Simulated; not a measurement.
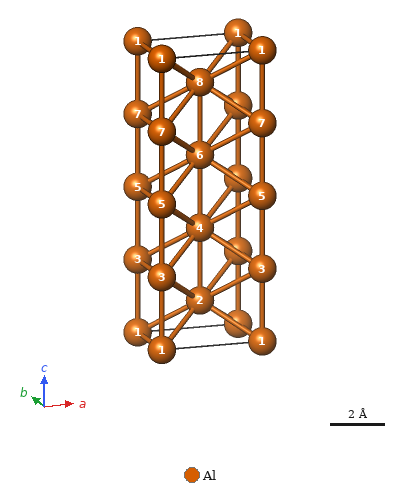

The structure as given in the input (ball-and-stick view of the cell of the calculation, seen slightly off an axis; atoms are numbered from 1 in the order of the input). An atom can appear more than once, as a periodic image. Near neighbours in the periodic cell (some may lie outside the picture): Al has 12 Al at 2.82 Å.

## Single-point calculation, with input and output: Al

- system: Al (8 atoms in the cell)
- method: DFT, PBE, dispersion d3bj, plane waves, PAW, no spin polarisation

The structure derives from an entry of the Crystallography Open Database. Figures and captions count atoms from 1; the log counts them from 0 in places.

The program's output
```
Engine: dft, x86_64-unknown-linux-gnu
Pseudopotentials: kind: paw
Pseudopotential: Al, paw, valence charge 3, recommended cutoff 420 eV (normal), Al.paw
Functional definition: PBE
  parameter kappa = 0.804
  parameter beta = 0.06672455060314922
  exchange = pbe_x(kappa = kappa, mu = beta*pi^2/3)
  correlation = pbe_c(beta = beta)
Crystal: 8 atoms, lattice volume = 126.349 Å³
Basis set: ecut = 420 eV, 2497 PW (Γ), exchange–correlation on 54×40×160 points (8 copies of the dense FFT grid, shifted against one another)
Bands: 20, of which v1, the nominal top of the filled ones, is band 12 counted from 1 (11 counted from 0)
Symmetry: 64 space group operations
Space group: Fm-3m (ITA 225), of the structure as read, at distance tolerance 5.0e-5 Å
k-points: 700 of 3952
Non-local potential: Al, projectors of the file, l = 0: 2, l = 1: 2, l = 2: 1
PAW form: soft (Blöchl's): semilocal exchange-correlation on the pseudo side does not see the compensation charge
PAW one-centre angular grid: Al, 110 points (default); XC on 64 Gauss nodes
Initial density: superposition of atomic densities (neutral atoms: chi_scale 0, normalization atom), corrected by the library's trained network
Initial wavefunctions: pseudopotential atomic-orbital guess
Functional: x = pbe(κ = 0.804, μ = 0.2195149727645171), c = pbe(β = 0.06672455060314922)
SCF iter   1: F=—  HF=-4302.793402 eV  |F-HF|=—  |Δ(HF+E_count)|=         —  Δρ=5.41e-4  dr2=1.40e-4  ethr=1.77e-3  ⟨swp⟩=6.3  Hψ=77946  notcnv=0  defer=3
preconditioner: auto → Kerker (q_TF=auto, 2.069 Å⁻¹)  [metal: Δε(μ)=0.002 eV  Ē_g=7.145 eV  σ=0.150 eV  W_gap=0.01  n_scr=16 (ndim 8)  ℏωp=16.2 eV  f_vac=0.000  D(μ)=3.08/eV (n_scr^D=16)]
SCF iter   2: F=—  HF=-4302.793699 eV  |F-HF|=—  |Δ(HF+E_count)|=   2.97e-4  Δρ=3.05e-4  dr2=4.64e-5  ethr=5.82e-7  ⟨swp⟩=2.1  Hψ=27050  notcnv=0  defer=7
SCF iter   3: F=—  HF=-4302.794219 eV  |F-HF|=—  |Δ(HF+E_count)|=   5.20e-4  Δρ=2.75e-5  dr2=7.17e-7  ethr=1.93e-7  ⟨swp⟩=2.1  Hψ=21080  notcnv=0  defer=7
iter 4 did not close the SCF: its close was put off for the readings that it lacked (scf_convergence_deferred on its scf_iter line)
SCF iter   4: F=-4302.794218 eV  HF=-4302.794218 eV  |F-HF|=2.47e-8  |Δ(HF+E_count)|=   2.04e-7  Δρ=8.28e-6  dr2=5.94e-8  ethr=2.99e-9  ⟨swp⟩=2.0  Hψ=21004  notcnv=0  defer=7
iter 5 did not close the SCF: its close was put off for the readings that it lacked (scf_convergence_deferred on its scf_iter line)
SCF iter   5: F=-4302.794218 eV  HF=-4302.794218 eV  |F-HF|=8.09e-11  |Δ(HF+E_count)|=   2.84e-8  Δρ=8.09e-7  dr2=7.78e-10  ethr=2.48e-10  ⟨swp⟩=2.0  Hψ=21124  notcnv=0  defer=7
SCF iter   6: F=-4302.794218 eV  HF=-4302.794218 eV  |F-HF|=8.19e-12  |Δ(HF+E_count)|=  5.73e-11  Δρ=1.21e-7  dr2=1.99e-11  ethr=3.24e-12  ⟨swp⟩=3.9  Hψ=43390  notcnv=0
SCF 1 converged in 6 iterations: F = -4302.794218 eV  dr2 = 1.99e-11
  greatest PAW one-centre occupation: 0.447 electrons in one spin orbital (limit 2), on the Al atom at site 7 (counted from 0), in its partial waves of l = 0
SCF converged after 6 iterations
Free energy (F): -4302.794218 eV
Harris-Foulkes:  -4302.794218 eV  (|F-HF|=8.19e-12)
Internal energy: -4302.759515 eV  (E = F + TS)
E sigma→0 (E₀):  -4302.776867 eV
Entropy (-TS):   -0.034703 eV (-4.338 meV/atom)
Fermi energy:    8.416366 eV
--- Per-component energies (eV) ---
  E_band       = 92.725513
  E_kinetic    = 187.599160
  E_local      = 84.608227  (includes V_loc(G=0)·N_el)
  E_nonlocal   = 83.199925
  E_hartree    = 0.909345
  E_xc         = -320.179608
  E_vxc        = -234.691848  (∫ρ·V_xc dr)
  E_paw        = -3739.319237  (= ΣΔE_a)
  E_vpaw       = -29.808617  (= ΣTr[D̂ρ^β])
  E_aug_tail   = -0.000017  (compensation charges beyond the density's cutoff)
  E_ewald      = -596.760658
  E_disp       = -2.816652  (pairwise vdW)
  E_smearing   = -0.034703  (= −TS)
  E_closure    = 0.000000  (closes the sum)
  Σ components = -4302.794218   (vs F -4302.794218, Δ=0.00e0)
--- Forces (eV/Å), atoms counted from 1 ---
  atom   1  Al    -0.00000000     0.00000000     0.00000000
  atom   2  Al     0.00000000     0.00000000     0.00000000
  atom   3  Al    -0.00000000    -0.00000000     0.00000000
  atom   4  Al    -0.00000000    -0.00000000     0.00000000
  atom   5  Al     0.00000000     0.00000000    -0.00000000
  atom   6  Al     0.00000000    -0.00000000     0.00000000
  atom   7  Al     0.00000000     0.00000000     0.00000000
  atom   8  Al    -0.00000000     0.00000000     0.00000000
  max |Σ_I F_I| component: 1.70e-26 eV/Å
--- Stress (GPa, compression-positive) ---
       -0.144916      -0.000000      -0.000000
        0.000000       0.078199       0.136718
        0.000000       0.136718       0.078199
  P = ⅓ Tr σ = 0.0038 GPa (0.038 kbar)
--- Band table (eV; the first three rows and the last of 700) ---
  k-point 0: bands = ["-3.0250", "-1.8642", "-1.8642", "1.5589", "1.5589", "5.3834", "6.4438", "6.4438", "6.7919", "6.9654", "6.9654", "8.0881", "8.0881", "9.6383", "9.6383", "11.2920", "11.2920", "13.6399", "14.2145", "14.2145"]
  k-point 1: bands = ["-3.0068", "-2.1354", "-1.5576", "1.0122", "2.1381", "5.3999", "6.1952", "6.2366", "6.7260", "6.8093", "7.4309", "8.1751", "8.3245", "9.1216", "10.1886", "10.7704", "11.8423", "13.0928", "14.1872", "14.2299"]
  k-point 2: bands = ["-2.9521", "-2.3708", "-1.2157", "0.4987", "2.7494", "5.4495", "5.4922", "5.9797", "6.8612", "7.0415", "7.3703", "8.6376", "8.6385", "8.8459", "10.2786", "10.7723", "12.2715", "12.4198", "13.4393", "14.2759"]
  k-point 699: bands = ["3.7994", "3.7994", "3.7994", "3.7994", "4.3763", "4.3763", "4.3763", "4.3763", "5.9383", "5.9383", "5.9383", "5.9383", "6.5136", "6.5136", "6.5136", "6.5136", "10.4487", "10.4487", "10.4487", "10.4487"]
```

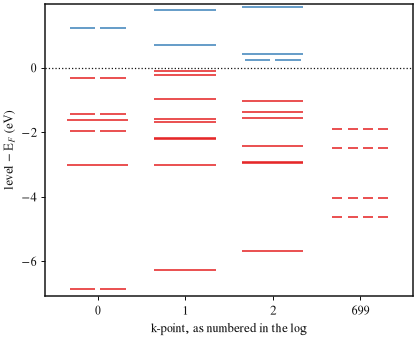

Kohn–Sham levels near the Fermi level (dotted) at the few k-points that the log prints; levels within 0.02 eV of each other stand side by side. The system is metallic on the full mesh.

This output came from the following input.

Input
```yaml
crystal:
  lattice:
    - [3.9827256588, 0.0, 0.0]
    - [0.0, 1.9913628294, -1.9913628294]
    - [0.0, 7.9654513175, 7.9654513175]
  atoms:
    - { symbol: Al, position: [0.0, 0.0, 0.0] }
    - { symbol: Al, position: [0.5, 0.5, 0.125] }
    - { symbol: Al, position: [0.0, 0.0, 0.25] }
    - { symbol: Al, position: [0.5, 0.5, 0.375] }
    - { symbol: Al, position: [0.0, 0.0, 0.5] }
    - { symbol: Al, position: [0.5, 0.5, 0.625] }
    - { symbol: Al, position: [0.0, 0.0, 0.75] }
    - { symbol: Al, position: [0.5, 0.5, 0.875] }
basis:
  ecutwfc: 420
kpoints:
  mp_grid: { grid: [19, 26, 8] }
hamiltonian:
  xc: pbe
  dispersion: d3bj
scf:
  occupations: { method: gaussian, width: 0.15 }
  algorithm: density_mixing
output:
  forces: true
  eigenvalues: true
  stress: true
```

Launch command:
```bash
dft run input.yaml --threads 2 --pin off --max-ram 5120MiB --backend cpu --events-out ev --progress --plain --runs-dir out
```

Key numbers

```tsv
quantity	value
outcome	converged
space group (tolerance 0.01 Å)	Fm-3m (225)
electrons treated	24
free energy	−4302.7942 eV
Fermi energy	8.416 eV
gap on the k-point mesh	none (metallic)
pressure	0.00 GPa
largest force (length of the vector)	under 0.001 eV/Å
hardware	2 threads of Intel Xeon (Granite Rapids), 32 GiB of memory available, shared host
wall time	21 s (CPU time 42 s)
peak memory	1.5 GiB
```

Settings chosen away from the usual ones: kpoints.mp_grid.grid set to [19, 26, 8] (from [15, 21, 6]); scf.algorithm set to density_mixing.
